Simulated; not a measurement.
B$_{4}$P$_{4}$F: geometry relaxation (part 1 of 4)

B$_{4}$P$_{4}$F (slab, 9 atoms in the cell), computed with DFT r2SCAN, scalar-relativistic, plane waves, PAW, spin-polarised.

The structure derives from an entry of the Crystallography Open Database. The input holds or restrains some coordinates. Forces given for the steps count only the free coordinates. It belongs to a series of runs on one base structure; here: F put at a bridge B-B site. Figures and captions count atoms from 1; the log counts them from 0 in places.

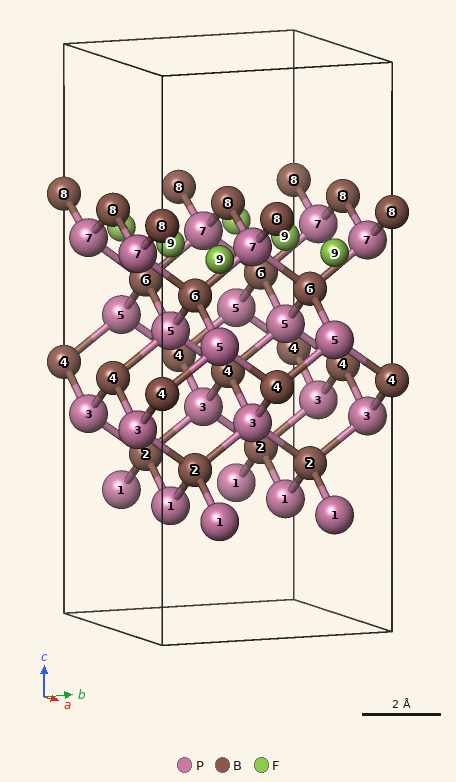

*The starting structure (ball-and-stick view of the 2 × 2 repeat of the cell, with the vacuum cut short, seen slightly off an axis; atoms are numbered from 1 in the order of the input). An atom can appear more than once, as a periodic image.*

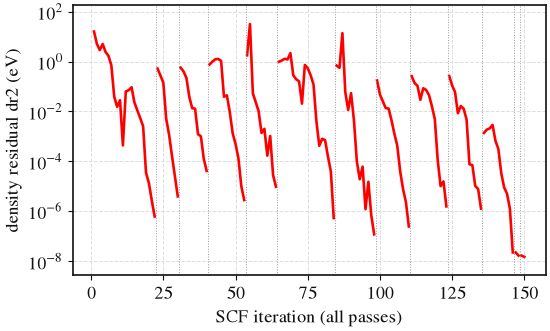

*Convergence of the self-consistent field: density residual dr2 against the SCF iteration. Dotted lines part the SCF passes that the log prints in full.*

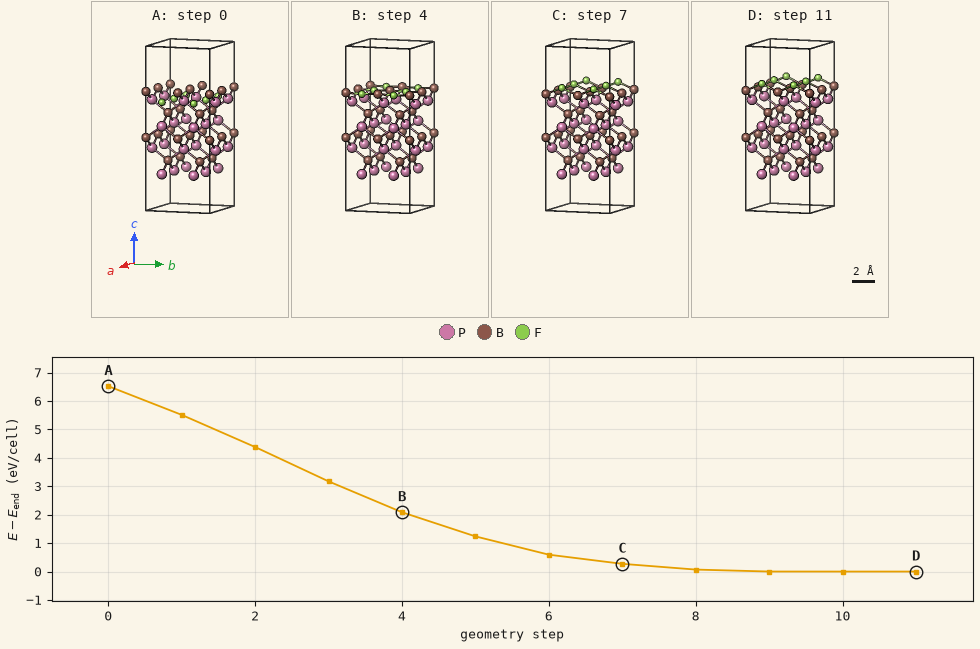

*Frames of the restrained relaxation (ball-and-stick view of the 2 × 2 repeat of the cell, with the vacuum cut short, seen slightly off an axis) above the curves, on which the letters mark them (the first geometry is step 0 here and step 1 in the log).*

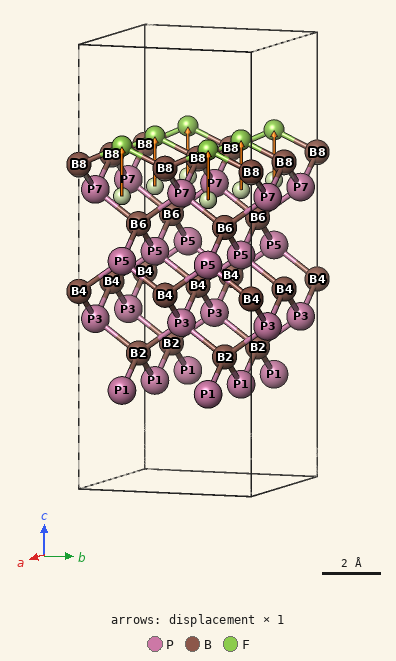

*Start (faint) and end (solid) with the displacements as orange arrows, at true length (ball-and-stick view of the 2 × 2 repeat of the cell, with the vacuum cut short, seen slightly off an axis).*

After 11 geometry steps the energy has fallen by 6.522 eV per cell of the calculation. The largest force component goes from 5.7 to 0.015 eV/Å. The atom that moves furthest is F9 (1.76 Å). Largest moves by element: F 1.76 Å, B 0.09 Å, P 0.03 Å. The cell stays as it was. Among the contacts that change: B8–F9 1.869 → 1.755 Å, P7–B8 1.854 → 1.917 Å, B6–P7 1.989 → 1.963 Å, P5–B6 1.955 → 1.967 Å. Among the angles that change: B8–P7–B8 119.7° → 113.6°, P7–B8–P7 119.7° → 113.6°, B6–P7–B6 107.5° → 109.5°. (Atoms are counted from 1 in the order of the input.)

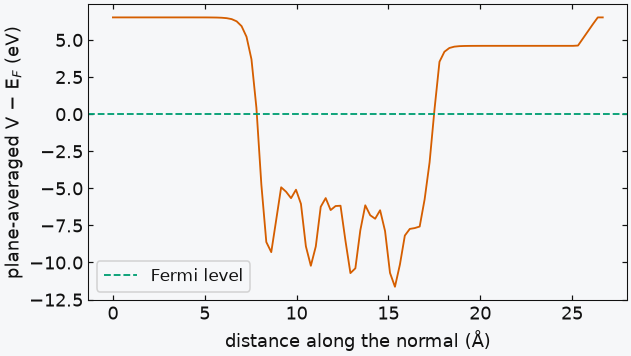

*Plane average of the electrostatic potential energy of an electron across the cell, from the Fermi level.*

The vacuum level lies 4.60 eV above the Fermi level on the upper side and 6.51 eV on the lower.

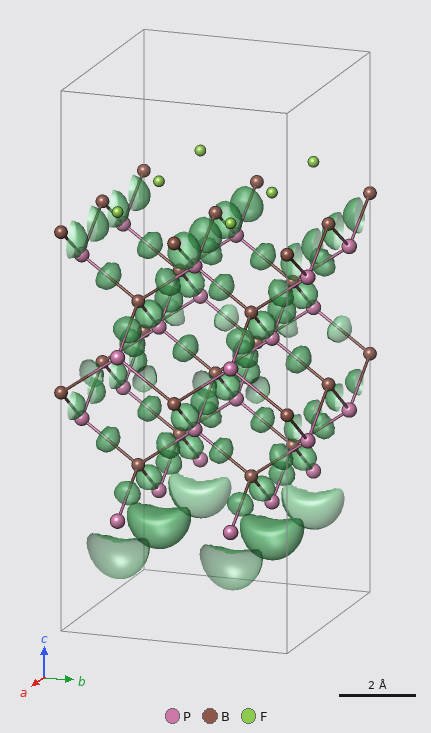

*Isosurface of the electron localisation function at 0.9 (green), seen slightly off an axis. Only the valence region is drawn (cores and ρ < 0.01 e/Å³ removed). Sticks mark near contacts.*

Along the contacts the grid gives the following. B–F (1.75 Å): the ELF peaks at about 0.75 between the atoms (a polar covalent bond). B–P (1.92 Å): the ELF peaks at about 1 between the atoms, as expected for localised, shared-pair bonding. In a PAW calculation such maps are meaningful between the atoms, not at the nuclei.

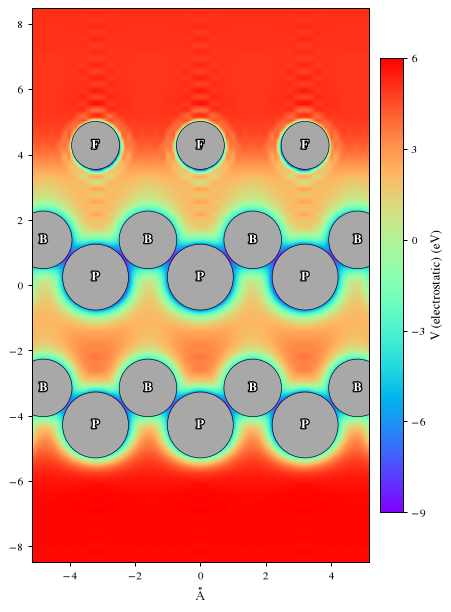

*Electrostatic potential energy of an electron on the (010) plane of the calculation cell, a cut from vacuum to vacuum. Grey discs, where drawn, cover atomic cores.*

The input that produced these results follows, with the program's output.

**Input**
```yaml
crystal:
  lattice:
    - [3.2078136916, 0.0, 0.0]
    - [0.0, 3.2078136916, 0.0]
    - [0.0, 0.0, 26.9389338494]
  atoms:
    - { symbol: P, position: [0.0, 0.5, 0.3155284484] }
    - { symbol: B, position: [0.5, 0.5, 0.3576286078] }
    - { symbol: P, position: [0.5, 0.0, 0.3997287671] }
    - { symbol: B, position: [0.0, 0.0, 0.4418289264] }
    - { symbol: P, position: [0.0, 0.5, 0.4839997837] }
    - { symbol: B, position: [0.5, 0.5, 0.5254634705] }
    - { symbol: P, position: [0.5, 0.0, 0.5691114452] }
    - { symbol: B, position: [0.0, 0.0, 0.6036603452] }
    - { symbol: F, position: [1.0, 0.5, 0.568024191], spin: 1.0 }
basis:
  ecutwfc: 500
kpoints:
  mp_grid: { grid: [8, 8, 1] }
hamiltonian:
  xc: r2scan
scf:
  occupations: { method: gaussian, width: 0.05 }
output:
  forces: true
  eigenvalues: true
  populations: true
  write_density: true
  write_potential: true
  elf: true
  volumetric_format: npy
magnetization:
  spin_polarized: true
relax:
  adjacent_minimum: "off"
  f_tol: 0.03
  max_steps: 70
  constraints: [{ sites: [0, 1, 2, 3] }]
efield:
  axis: 3
  dipole_correction: true
  ramp_width: 0.04
```

Launch command:
```bash
dft run input.yaml --threads 2 --pin off --max-ram 5120MiB --backend cpu --events-out ev --progress --plain --runs-dir out
```

**What the program printed**
```
Engine: dft, x86_64-unknown-linux-gnu
Pseudopotentials: kind: paw
Pseudopotential: P, paw, valence charge 5, recommended cutoff 500 eV (meta_gga), P.paw
Pseudopotential: B, paw, valence charge 3, recommended cutoff 500 eV (meta_gga), B.paw
Pseudopotential: F, paw, valence charge 7, recommended cutoff 500 eV (meta_gga), F.paw
Functional definition: r2SCAN
  parameter k0 = 0.174
  parameter k1 = 0.065
  parameter a1 = 4.9479
  exchange = r2scan_x(k0 = k0, k1 = k1, a1 = a1)
  correlation = r2scan_c
Crystal: 9 atoms, lattice volume = 277.203 Å³
Basis set: ecut = 500 eV, 7007 PW (Γ), exchange–correlation on 96×96×800 points (64 copies of the dense FFT grid, shifted against one another)
Bands: 29, of which v1, the nominal top of the filled ones, is band 20 counted from 1 (19 counted from 0)
Symmetry: 4 space group operations
k-points: 25 of 64
Non-local potential: P, projectors of the file, l = 0: 2, l = 1: 2, l = 2: 2
Non-local potential: B, projectors of the file, l = 0: 2, l = 1: 2, l = 2: 1
Non-local potential: F, projectors of the file, l = 0: 2, l = 1: 2, l = 2: 1
PAW form: soft (Blöchl's): semilocal exchange-correlation on the pseudo side does not see the compensation charge
PAW frozen core: P, regenerated for the run's functional (the file was generated under x = pbe(κ = 0.804, μ = 0.2195149727645171), c = pbe(β = 0.06672455060314922))
PAW frozen core: B, regenerated for the run's functional (the file was generated under x = pbe(κ = 0.804, μ = 0.2195149727645171), c = pbe(β = 0.06672455060314922))
PAW frozen core: F, regenerated for the run's functional (the file was generated under x = pbe(κ = 0.804, μ = 0.2195149727645171), c = pbe(β = 0.06672455060314922))
PAW one-centre angular grid: P, 302 points (default); XC on 160 Gauss nodes
PAW one-centre angular grid: B, 302 points (default); XC on 160 Gauss nodes
PAW one-centre angular grid: F, 302 points (default); XC on 160 Gauss nodes
Initial density: superposition of atomic densities (neutral atoms: chi_scale 0, normalization atom)
Starting moments: Σ|m| = 1 μB on 1 of 9 sites
Initial wavefunctions: pseudopotential atomic-orbital guess
Functional: x = r2scan, c = r2scan; τ floored in thin density (d = 2e-4 eV/Å³)
```

Timing: the r2SCAN relaxation behind this (9 atoms in its input) took 7 min of wall time on 2 threads of Intel Xeon 6975P-C (Granite Rapids), with a peak memory of 1.3 GiB. The host was shared, so the time is rough. The program was a development build.
